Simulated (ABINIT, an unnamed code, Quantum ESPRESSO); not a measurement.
# Pb: phonons from Quantum ESPRESSO, ABINIT and the unnamed code

Pb (space group Fm3̄m, No. 225). All runs use LDA. The cells differ a little: a = 4.880 Å (Quantum ESPRESSO), a = 4.876 Å (ABINIT) and a = 4.888 Å (unnamed code).

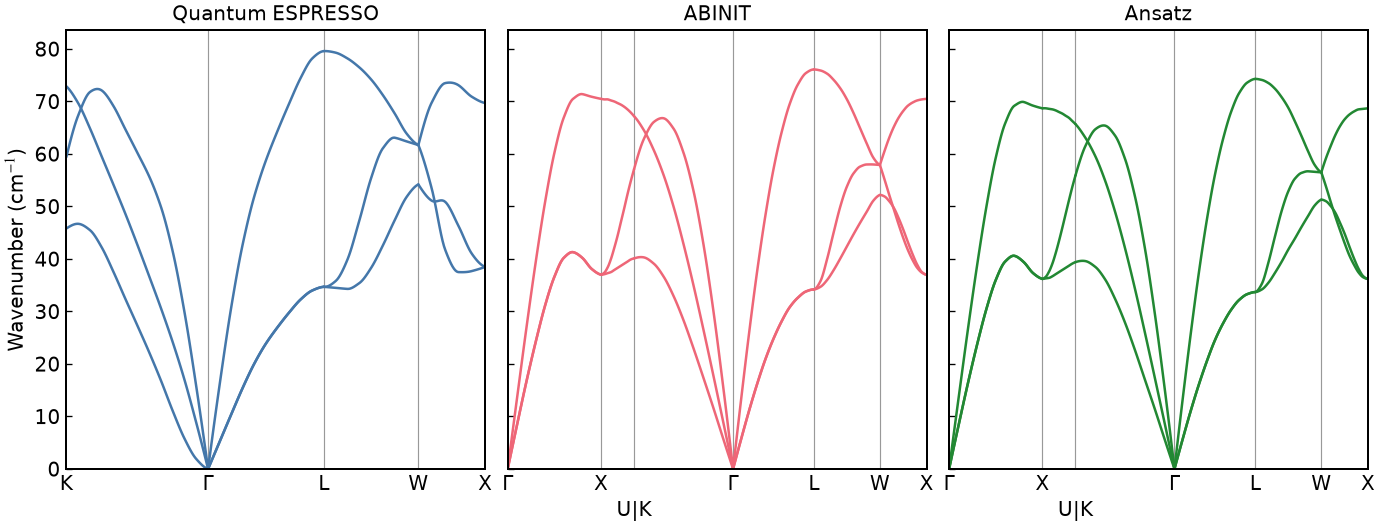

| branch at X | Quantum ESPRESSO (cm⁻¹) | ABINIT (cm⁻¹) | unnamed code (cm⁻¹) |
| --- | --- | --- | --- |
| 1 | 38.5 | 37.0 | 36.2 |
| 2 | 38.5 | 37.0 | 36.2 |
| 3 | 69.7 | 70.5 | 68.7 |

The programs don't agree on all branches. The largest difference at the labelled points that lie on all the meshes is 5.3 cm⁻¹, at L between Quantum ESPRESSO and the unnamed code: 6.7 % of the highest frequency. Besides the program, at least the smearing, the cutoffs, the k-point meshes and the mesh or supercell behind the force constants differ between the runs. At points that aren't on all the meshes interpolation adds differences of its own. The plot alone doesn't tell which run is closer to the truth.

Unless a measurement is named, the values are calculated.

Measured cost of this study's runs, whether or not they are used above (LDA, Pb, 1 atom), on shared hosts:

| program | run | k-mesh | cutoff | q-mesh | hardware | wall time |
| --- | --- | --- | --- | --- | --- | --- |
| unnamed code | DFPT phonons | 12×12×12 | 653.1 eV | 4×4×4 | 2 threads of Arm Neoverse V2 | 93 s |

Each time is that of one step. Some steps read the files of earlier runs, which need not all be listed here.

[This study's Quantum ESPRESSO runs used version 7.5.]
